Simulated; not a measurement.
# CHB (triplet): wave-function methods side by side at distance B1–C2 = 1.315 Å, 6-31G

Aim: climb from Hartree-Fock through coupled cluster and multireference methods for CHB (triplet) at one geometry and basis, and see what each rung misses.

Program: an electronic-structure code, Gaussian basis. Level of theory: 6-31G, core rule «outside noble gas», up to 2 orbitals frozen. These are calculated values, not measurements.

To be run: UHF; CCSD(T) on ROHF; CCSD(T) on UHF; BCCD(T) on ROHF; CISD; CCSDT(Q) on ROHF; CCSDT(Q) on UHF; CISDTQ; CCSDTQ on ROHF; CCSDTQ on UHF; CASSCF and MRCISD+Q, 4 electrons in 4 orbitals; CASSCF and NEVPT2, 4 electrons in 4 orbitals; CASSCF and MRCISD+Q, 8 electrons in 9 orbitals; CASSCF and NEVPT2, 8 electrons in 9 orbitals; Full CI.

18 further runs of the same task are left out: 15 that didn't finish, 3 set aside as unsound or not needed.

## 1. The geometry

The geometry derives from a PBE0/def2-TZVP stationary point (not a proven minimum). One bond is set to the value named and the two fragments are kept rigid.

3 atoms, charge 0, spin multiplicity 3.

Atoms are counted from 1 here; the program's logs count them from 0.

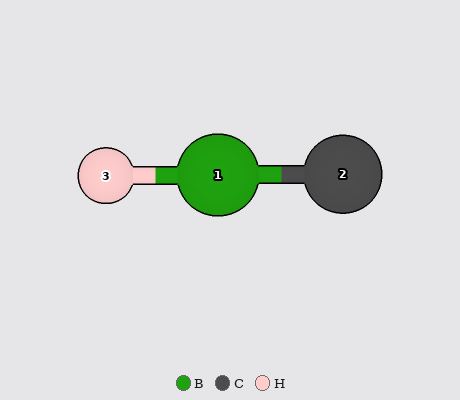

The geometry (boron green, carbon dark grey, hydrogen pink); atoms are numbered from 1 in the order of the file.

In the tables R marks a restricted open-shell determinant and U an unrestricted one; 'valence' is the active space of 8 electrons in 9 orbitals; 'pair' is the active space of 4 electrons in 4 orbitals; energies count from the table's Hartree-Fock row.

## 2. UHF

File in.yaml:

```yaml
crystal:
  periodic: [false, false, false]
  atoms:
    - {symbol: B, position_ang: [0.000000, 0.000000, 0.045429]}
    - {symbol: C, position_ang: [0.000000, 0.000000, -1.269571]}
    - {symbol: H, position_ang: [0.000000, 0.000000, 1.224141]}
basis:
  gaussian: {orbitals: 6-31G}
magnetization: {spin_polarized: true, initial_magnetization: 2}
hamiltonian: {xc: hf}
output: {orbitals: {seedname: orbitals}}
```

The run is started by

```console
$ dft run in.yaml --threads 1 --pin off --events-out ev --progress --plain --max-ram 2393MiB
```

Log:

```text
Functional definition: HF
  name "HF"
  cite "Fock, Z. Phys. 61, 126 (1930) doi:10.1007/BF01340294"
  parent pbe
  exchange = exact_x
  correlation = 0
285 factors; integrals over basis functions are off by at most 2.0e-4 eV
mean field evaluation 1: about -1710.7506 eV, gradient 1.0e1 eV
mean field evaluation 2: about -1710.7559 eV, gradient 1.0e1 eV
mean field evaluation 4: about -1711.6594 eV, gradient 1.3e0 eV
mean field evaluation 8: about -1711.6987 eV, gradient 4.4e-2 eV
mean field evaluation 16: about -1711.7327 eV, gradient 1.1e-1 eV
mean field evaluation 32: about -1711.6987 eV, gradient 4.1e-2 eV
mean field -1712.18308264 eV, -62.9215677278 hartree, gradient 7.9e-6 eV, S^2 2.200015; 2 other end points of the search recorded, 0 dependent functions left out
reference -1712.18308264 eV, -62.9215677278 hartree; 7, 5 occupied and 13, 15 virtual orbitals, 285 factors
Total energy: -1712.18308264 eV, -62.9215677278 hartree
```

Wall time 0.15 s (1 thread of Arm Neoverse V1, shared host).

From the report: ⟨S²⟩ of the determinant 2.200 (pure triplet: 2.00).

## 3. CCSD(T) on ROHF

Changes to in.yaml since step 2:

```diff
@@ -8,4 +8,3 @@
   gaussian: {orbitals: 6-31G}
-magnetization: {spin_polarized: true, initial_magnetization: 2}
-hamiltonian: {xc: hf}
-output: {orbitals: {seedname: orbitals}}
+magnetization: {spin_polarized: false, initial_magnetization: 2}
+correlation: {method: ccsd_t, electrons: outside_noble_gas}
```

The command is unchanged.

Log, shortened:

```text
Functional definition: HF
  name "HF"
  cite "Fock, Z. Phys. 61, 126 (1930) doi:10.1007/BF01340294"
  parent pbe
[...]
285 factors; integrals over basis functions are off by at most 2.0e-4 eV
[...]
mean field -1711.92614560 eV, -62.9121254654 hartree, gradient 2.8e-6 eV, S^2 2.000000; 8 other end points of the search recorded, 0 dependent functions left out
[...]
determinant -1711.92614560 eV, -62.9121254654 hartree, with singles and doubles -1715.31557181 eV, -63.0366845815 hartree
determinant -1711.62482734 eV, -62.9010522236 hartree, with singles and doubles -1714.65823115 eV, -63.0125277575 hartree
2 core orbitals not correlated: weight in the atoms' cores, before any rotation towards them, 1.000 or more for the frozen orbitals, at most 0.000 for the correlated occupied ones
reference -1711.92614560 eV, -62.9121254654 hartree; 5, 3 occupied and 13, 15 virtual orbitals, 285 factors
second order -2.69079916 eV of doubles, -0.03517272 eV of singles
cycle   1  -3.38986393 eV  change   -4.4e-4 eV  update   1.5e-3
[...]
cycle   7  -3.39176765 eV  change   -4.4e-6 eV  update   4.7e-6
perturbative correction -0.09068262 eV, -0.0033325248 hartree
Total energy: -1715.40859586 eV, -63.0401031522 hartree
```

Wall time 0.66 s (1 thread of Arm Neoverse V1, shared host).

From the report: correlation -3.4825 eV; T1 0.031; largest double amplitude 0.12.

## 4. CCSD(T) on UHF

Changes to in.yaml since step 3:

```diff
@@ -8,3 +8,3 @@
   gaussian: {orbitals: 6-31G}
-magnetization: {spin_polarized: false, initial_magnetization: 2}
+magnetization: {spin_polarized: true, initial_magnetization: 2}
 correlation: {method: ccsd_t, electrons: outside_noble_gas}
```

The command is unchanged.

Log, shortened:

```text
Functional definition: HF
  name "HF"
  cite "Fock, Z. Phys. 61, 126 (1930) doi:10.1007/BF01340294"
  parent pbe
[...]
285 factors; integrals over basis functions are off by at most 2.0e-4 eV
[...]
mean field -1712.18308264 eV, -62.9215677278 hartree, gradient 2.4e-6 eV, S^2 2.200015; 8 other end points of the search recorded, 0 dependent functions left out
determinant -1712.18308264 eV, -62.9215677278 hartree, with singles and doubles -1715.31799419 eV, -63.0367736021 hartree
determinant -1711.69874913 eV, -62.9037687993 hartree, with singles and doubles -1714.65984876 eV, -63.0125872036 hartree
2 core orbitals not correlated: weight in the atoms' cores, before any rotation towards them, 1.000 or more for the frozen orbitals, at most 0.000 for the correlated occupied ones
reference -1712.18308264 eV, -62.9215677278 hartree; 5, 3 occupied and 13, 15 virtual orbitals, 285 factors
second order -2.34859672 eV of doubles, -0.00000000 eV of singles
cycle   1  -3.13545092 eV  change   -5.4e-4 eV  update   2.5e-3
[...]
cycle   7  -3.14071853 eV  change   -2.3e-6 eV  update   9.2e-6
perturbative correction -0.08299111 eV, -0.0030498669 hartree
Total energy: -1715.40679228 eV, -63.0400368718 hartree
```

Wall time 0.66 s (1 thread of Arm Neoverse V1, shared host).

From the report: ⟨S²⟩ of the determinant 2.200 (pure triplet: 2.00); correlation -3.2237 eV; T1 0.049; largest double amplitude 0.13.

## 5. BCCD(T) on ROHF

Changes to in.yaml since step 4:

```diff
@@ -8,3 +8,3 @@
   gaussian: {orbitals: 6-31G}
-magnetization: {spin_polarized: true, initial_magnetization: 2}
-correlation: {method: ccsd_t, electrons: outside_noble_gas}
+magnetization: {spin_polarized: false, initial_magnetization: 2}
+correlation: {method: bccd_t, electrons: outside_noble_gas}
```

Same command.

Log, shortened:

```text
Functional definition: HF
  name "HF"
  cite "Fock, Z. Phys. 61, 126 (1930) doi:10.1007/BF01340294"
  parent pbe
[...]
285 factors; integrals over basis functions are off by at most 2.0e-4 eV
[...]
mean field -1711.92614560 eV, -62.9121254654 hartree, gradient 2.8e-6 eV, S^2 2.000000; 8 other end points of the search recorded, 0 dependent functions left out
[...]
determinant -1711.92614560 eV, -62.9121254654 hartree, with singles and doubles -1715.31557181 eV, -63.0366845815 hartree
determinant -1711.62482734 eV, -62.9010522236 hartree, with singles and doubles -1714.65823115 eV, -63.0125277575 hartree
2 core orbitals not correlated: weight in the atoms' cores, before any rotation towards them, 1.000 or more for the frozen orbitals, at most 0.000 for the correlated occupied ones
reference -1711.92614560 eV, -62.9121254654 hartree; 5, 3 occupied and 13, 15 virtual orbitals, 285 factors
second order -2.69079916 eV of doubles, -0.03517272 eV of singles
cycle   1  -3.38493149 eV  change    4.5e-3 eV  update   1.1e-2
[...]
cycle  10  -3.38297188 eV  change    2.6e-6 eV  update   2.4e-6
perturbative correction -0.09716938 eV, -0.0035709088 hartree
Total energy: -1715.40628686 eV, -63.0400182979 hartree
```

Wall time 0.81 s (1 thread of Arm Neoverse V1, shared host).

From the report: correlation -3.4801 eV; largest double amplitude 0.12.

## 6. CISD

Changes to in.yaml since step 5:

```diff
@@ -9,2 +9,2 @@
 magnetization: {spin_polarized: false, initial_magnetization: 2}
-correlation: {method: bccd_t, electrons: outside_noble_gas}
+correlation: {active_space: {ras: {orbitals: [3, 2, 13], electrons: 8, max_holes: 2, max_particles: 2}, fixed_orbitals: true}}
```

Launched as before.

Log:

```text
Functional definition: HF
  name "HF"
  cite "Fock, Z. Phys. 61, 126 (1930) doi:10.1007/BF01340294"
  parent pbe
  exchange = exact_x
  correlation = 0
285 factors; integrals over basis functions are off by at most 2.0e-4 eV
mean field evaluation 1: about -1710.8685 eV, gradient 1.3e1 eV
mean field evaluation 2: about -1710.8733 eV, gradient 1.3e1 eV
mean field evaluation 4: about -1711.6045 eV, gradient 1.7e0 eV
mean field evaluation 8: about -1711.6248 eV, gradient 1.6e-4 eV
mean field evaluation 16: about -1711.9261 eV, gradient 7.6e-6 eV
mean field evaluation 32: about -1711.6268 eV, gradient 1.5e-2 eV
mean field -1711.92614560 eV, -62.9121254654 hartree, gradient 2.8e-6 eV, S^2 2.000000; 8 other end points of the search recorded, 0 dependent functions left out
reference -1711.92614560 eV, -62.9121254654 hartree; 7, 5 occupied and 13, 15 virtual orbitals, 285 factors
state -1715.16428732 eV, -63.0311249790 hartree
Total energy: -1715.16428732 eV, -63.0311249790 hartree
```

Run time: 0.66 s. Hardware: 1 thread of Arm Neoverse V1, shared host.

From the report: 3,900 determinants.

## 7. CCSDT(Q) on ROHF

Changes to in.yaml since step 6:

```diff
@@ -9,2 +9,2 @@
 magnetization: {spin_polarized: false, initial_magnetization: 2}
-correlation: {active_space: {ras: {orbitals: [3, 2, 13], electrons: 8, max_holes: 2, max_particles: 2}, fixed_orbitals: true}}
+correlation: {method: ccsdt_q, electrons: outside_noble_gas}
```

Same command.

Log, shortened:

```text
Functional definition: HF
  name "HF"
  cite "Fock, Z. Phys. 61, 126 (1930) doi:10.1007/BF01340294"
  parent pbe
[...]
444 factors; integrals over basis functions are off by at most 7.5e-8 eV
[...]
mean field -1711.92619026 eV, -62.9121271068 hartree, gradient 2.8e-6 eV, S^2 2.000000; 8 other end points of the search recorded, 0 dependent functions left out
[...]
determinant -1711.92619026 eV, -62.9121271068 hartree, with singles and doubles -1715.31561576 eV, -63.0366861965 hartree
determinant -1711.62487118 eV, -62.9010538348 hartree, with singles and doubles -1714.65827770 eV, -63.0125294684 hartree
2 core orbitals not correlated: weight in the atoms' cores, before any rotation towards them, 1.000 or more for the frozen orbitals, at most 0.000 for the correlated occupied ones
reference -1711.92619026 eV, -62.9121271068 hartree; 5, 3 occupied and 13, 15 virtual orbitals, 444 factors
second order -2.69081808 eV of doubles, -0.03517278 eV of singles
cycle   1  -3.11104649 eV  change   -3.8e-1 eV  update   7.4e-2
[...]
cycle  17  -3.50436718 eV  change   -7.4e-7 eV  update   4.3e-7
perturbative correction -0.00696541 eV, -0.0002559741 hartree
Total energy: -1715.43752286 eV, -63.0411661996 hartree
```

Run time: 3.3 s. Hardware: 1 thread of Arm Neoverse V1, shared host.

From the report: correlation -3.5113 eV; T1 0.030; largest double amplitude 0.13.

## 8. CCSDT(Q) on UHF

Changes to in.yaml since step 7:

```diff
@@ -8,3 +8,3 @@
   gaussian: {orbitals: 6-31G}
-magnetization: {spin_polarized: false, initial_magnetization: 2}
+magnetization: {spin_polarized: true, initial_magnetization: 2}
 correlation: {method: ccsdt_q, electrons: outside_noble_gas}
```

Launched as before.

Log, shortened:

```text
Functional definition: HF
  name "HF"
  cite "Fock, Z. Phys. 61, 126 (1930) doi:10.1007/BF01340294"
  parent pbe
[...]
444 factors; integrals over basis functions are off by at most 7.5e-8 eV
[...]
mean field -1712.18312373 eV, -62.9215692376 hartree, gradient 2.4e-6 eV, S^2 2.200012; 8 other end points of the search recorded, 0 dependent functions left out
determinant -1712.18312373 eV, -62.9215692376 hartree, with singles and doubles -1715.31803786 eV, -63.0367752070 hartree
determinant -1711.69879217 eV, -62.9037703811 hartree, with singles and doubles -1714.65989547 eV, -63.0125889202 hartree
2 core orbitals not correlated: weight in the atoms' cores, before any rotation towards them, 1.000 or more for the frozen orbitals, at most 0.000 for the correlated occupied ones
reference -1712.18312373 eV, -62.9215692376 hartree; 5, 3 occupied and 13, 15 virtual orbitals, 444 factors
second order -2.34861782 eV of doubles, -0.00000000 eV of singles
cycle   1  -2.72489313 eV  change   -3.8e-1 eV  update   7.4e-2
[...]
cycle  17  -3.24842520 eV  change    6.7e-7 eV  update   5.9e-7
perturbative correction -0.00663013 eV, -0.0002436529 hartree
Total energy: -1715.43817906 eV, -63.0411903147 hartree
```

Run time: 3.1 s. Hardware: 1 thread of Arm Neoverse V1, shared host.

From the report: ⟨S²⟩ of the determinant 2.200 (pure triplet: 2.00); correlation -3.2551 eV; T1 0.050; largest double amplitude 0.13.

## 9. CISDTQ

Changes to in.yaml since step 8:

```diff
@@ -8,3 +8,3 @@
   gaussian: {orbitals: 6-31G}
-magnetization: {spin_polarized: true, initial_magnetization: 2}
-correlation: {method: ccsdt_q, electrons: outside_noble_gas}
+magnetization: {spin_polarized: false, initial_magnetization: 2}
+correlation: {active_space: {ras: {orbitals: [3, 2, 13], electrons: 8, max_holes: 4, max_particles: 4}, fixed_orbitals: true}}
```

The command is unchanged.

Log:

```text
Functional definition: HF
  name "HF"
  cite "Fock, Z. Phys. 61, 126 (1930) doi:10.1007/BF01340294"
  parent pbe
  exchange = exact_x
  correlation = 0
285 factors; integrals over basis functions are off by at most 2.0e-4 eV
mean field evaluation 1: about -1710.8685 eV, gradient 1.3e1 eV
mean field evaluation 2: about -1710.8733 eV, gradient 1.3e1 eV
mean field evaluation 4: about -1711.6045 eV, gradient 1.7e0 eV
mean field evaluation 8: about -1711.6248 eV, gradient 1.6e-4 eV
mean field evaluation 16: about -1711.9261 eV, gradient 7.6e-6 eV
mean field evaluation 32: about -1711.6268 eV, gradient 1.5e-2 eV
mean field -1711.92614560 eV, -62.9121254654 hartree, gradient 2.8e-6 eV, S^2 2.000000; 8 other end points of the search recorded, 0 dependent functions left out
reference -1711.92614560 eV, -62.9121254654 hartree; 7, 5 occupied and 13, 15 virtual orbitals, 285 factors
state -1715.43136128 eV, -63.0409397657 hartree
Total energy: -1715.43136128 eV, -63.0409397657 hartree
```

Run time: 3.8 s. Hardware: 1 thread of Arm Neoverse V1, shared host.

From the report: 274,840 determinants.

## 10. CCSDTQ on ROHF

Changes to in.yaml since step 9:

```diff
@@ -9,2 +9,2 @@
 magnetization: {spin_polarized: false, initial_magnetization: 2}
-correlation: {active_space: {ras: {orbitals: [3, 2, 13], electrons: 8, max_holes: 4, max_particles: 4}, fixed_orbitals: true}}
+correlation: {method: ccsdtq, electrons: outside_noble_gas}
```

Launched as before.

Log, shortened:

```text
Functional definition: HF
  name "HF"
  cite "Fock, Z. Phys. 61, 126 (1930) doi:10.1007/BF01340294"
  parent pbe
[...]
444 factors; integrals over basis functions are off by at most 7.5e-8 eV
[...]
mean field -1711.92619026 eV, -62.9121271068 hartree, gradient 2.8e-6 eV, S^2 2.000000; 8 other end points of the search recorded, 0 dependent functions left out
[...]
determinant -1711.92619026 eV, -62.9121271068 hartree, with singles and doubles -1715.31561576 eV, -63.0366861965 hartree
determinant -1711.62487118 eV, -62.9010538348 hartree, with singles and doubles -1714.65827770 eV, -63.0125294684 hartree
2 core orbitals not correlated: weight in the atoms' cores, before any rotation towards them, 1.000 or more for the frozen orbitals, at most 0.000 for the correlated occupied ones
reference -1711.92619026 eV, -62.9121271068 hartree; 5, 3 occupied and 13, 15 virtual orbitals, 444 factors
second order -2.69081808 eV of doubles, -0.03517278 eV of singles
cycle   1  -3.11104649 eV  change   -3.8e-1 eV  update   7.4e-2
[...]
cycle  17  -3.51205863 eV  change    2.7e-7 eV  update   8.2e-7
Total energy: -1715.43824889 eV, -63.0411928808 hartree
```

Run time: 25 s. Hardware: 1 thread of Arm Neoverse V1, shared host.

From the report: correlation -3.5121 eV; T1 0.030; largest double amplitude 0.13.

## 11. CCSDTQ on UHF

Changes to in.yaml since step 10:

```diff
@@ -8,3 +8,3 @@
   gaussian: {orbitals: 6-31G}
-magnetization: {spin_polarized: false, initial_magnetization: 2}
+magnetization: {spin_polarized: true, initial_magnetization: 2}
 correlation: {method: ccsdtq, electrons: outside_noble_gas}
```

Launched as before.

Log, shortened:

```text
Functional definition: HF
  name "HF"
  cite "Fock, Z. Phys. 61, 126 (1930) doi:10.1007/BF01340294"
  parent pbe
[...]
444 factors; integrals over basis functions are off by at most 7.5e-8 eV
[...]
mean field -1712.18312373 eV, -62.9215692376 hartree, gradient 2.4e-6 eV, S^2 2.200012; 8 other end points of the search recorded, 0 dependent functions left out
determinant -1712.18312373 eV, -62.9215692376 hartree, with singles and doubles -1715.31803786 eV, -63.0367752070 hartree
determinant -1711.69879217 eV, -62.9037703811 hartree, with singles and doubles -1714.65989547 eV, -63.0125889202 hartree
2 core orbitals not correlated: weight in the atoms' cores, before any rotation towards them, 1.000 or more for the frozen orbitals, at most 0.000 for the correlated occupied ones
reference -1712.18312373 eV, -62.9215692376 hartree; 5, 3 occupied and 13, 15 virtual orbitals, 444 factors
second order -2.34861782 eV of doubles, -0.00000000 eV of singles
cycle   1  -2.72489313 eV  change   -3.8e-1 eV  update   7.5e-2
[...]
cycle  19  -3.25549031 eV  change    2.1e-7 eV  update   2.7e-7
Total energy: -1715.43861403 eV, -63.0412062997 hartree
```

It took 26 s on 1 thread of Arm Neoverse V1, shared host.

From the report: ⟨S²⟩ of the determinant 2.200 (pure triplet: 2.00); correlation -3.2555 eV; T1 0.051; largest double amplitude 0.13.

## 12. CASSCF and MRCISD+Q, 4 electrons in 4 orbitals

Changes to in.yaml since step 11:

```diff
@@ -8,3 +8,3 @@
   gaussian: {orbitals: 6-31G}
-magnetization: {spin_polarized: true, initial_magnetization: 2}
-correlation: {method: ccsdtq, electrons: outside_noble_gas}
+magnetization: {spin_polarized: false, initial_magnetization: 2}
+correlation: {method: fic_mrcisd_q, electrons: outside_noble_gas, active_space: {window: {electrons: 4, orbitals: 4}}}
```

Launched as before.

Log, shortened:

```text
Functional definition: HF
  name "HF"
  cite "Fock, Z. Phys. 61, 126 (1930) doi:10.1007/BF01340294"
  parent pbe
[...]
285 factors; integrals over basis functions are off by at most 2.0e-4 eV
[...]
mean field -1711.92614560 eV, -62.9121254654 hartree, gradient 2.8e-6 eV, S^2 2.000000; 8 other end points of the search recorded, 0 dependent functions left out
reference -1711.92614560 eV, -62.9121254654 hartree; 7, 5 occupied and 13, 15 virtual orbitals, 285 factors
state -1712.73514904 eV, -62.9418557938 hartree
contracted CI cycle   1: correlation 0.00000000 eV, 0.0000000000 hartree, residual 1.17e1 eV
contracted CI cycle   2: correlation -2.40404467 eV, -0.0883470121 hartree, residual 2.14e0 eV
contracted CI cycle   3: correlation -2.50514035 eV, -0.0920622099 hartree, residual 5.93e-1 eV
contracted CI cycle   4: correlation -2.51435451 eV, -0.0924008238 hartree, residual 2.22e-1 eV
contracted CI cycle   5: correlation -2.51549274 eV, -0.0924426531 hartree, residual 1.03e-1 eV
contracted CI cycle   6: correlation -2.51574604 eV, -0.0924519616 hartree, residual 3.14e-2 eV
contracted CI cycle   7: correlation -2.51577109 eV, -0.0924528822 hartree, residual 9.07e-3 eV
contracted CI cycle   8: correlation -2.51577301 eV, -0.0924529528 hartree, residual 2.98e-3 eV
contracted CI cycle   9: correlation -2.51577320 eV, -0.0924529598 hartree, residual 8.74e-4 eV
state -1712.73514904 eV, -62.9418557938 hartree; corrected -1715.40298054 eV, -63.0398967931 hartree
Total energy: -1715.40298054 eV, -63.0398967931 hartree
```

Wall time 0.54 s (1 thread of Arm Neoverse V1, shared host).

From the report: 10 determinants; active occupations 1.90, 1.00, 1.00, 0.10.

## 13. CASSCF and NEVPT2, 4 electrons in 4 orbitals

Changes to in.yaml since step 12:

```diff
@@ -9,2 +9,2 @@
 magnetization: {spin_polarized: false, initial_magnetization: 2}
-correlation: {method: fic_mrcisd_q, electrons: outside_noble_gas, active_space: {window: {electrons: 4, orbitals: 4}}}
+correlation: {method: sc_nevpt2, electrons: outside_noble_gas, active_space: {window: {electrons: 4, orbitals: 4}}}
```

Same command.

Log:

```text
Functional definition: HF
  name "HF"
  cite "Fock, Z. Phys. 61, 126 (1930) doi:10.1007/BF01340294"
  parent pbe
  exchange = exact_x
  correlation = 0
285 factors; integrals over basis functions are off by at most 2.0e-4 eV
mean field evaluation 1: about -1710.8685 eV, gradient 1.3e1 eV
mean field evaluation 2: about -1710.8733 eV, gradient 1.3e1 eV
mean field evaluation 4: about -1711.6045 eV, gradient 1.7e0 eV
mean field evaluation 8: about -1711.6248 eV, gradient 1.6e-4 eV
mean field evaluation 16: about -1711.9261 eV, gradient 7.6e-6 eV
mean field evaluation 32: about -1711.6268 eV, gradient 1.5e-2 eV
mean field -1711.92614560 eV, -62.9121254654 hartree, gradient 2.8e-6 eV, S^2 2.000000; 8 other end points of the search recorded, 0 dependent functions left out
reference -1711.92614560 eV, -62.9121254654 hartree; 7, 5 occupied and 13, 15 virtual orbitals, 285 factors
state -1712.73514904 eV, -62.9418557938 hartree
state -1712.73514904 eV, -62.9418557938 hartree; corrected -1714.81966178 eV, -63.0184602238 hartree
Total energy: -1714.81966178 eV, -63.0184602238 hartree
```

Wall time 0.3 s (1 thread of Arm Neoverse V1, shared host).

From the report: 10 determinants; active occupations 1.90, 1.00, 1.00, 0.10.

[end of part 1 of 2]
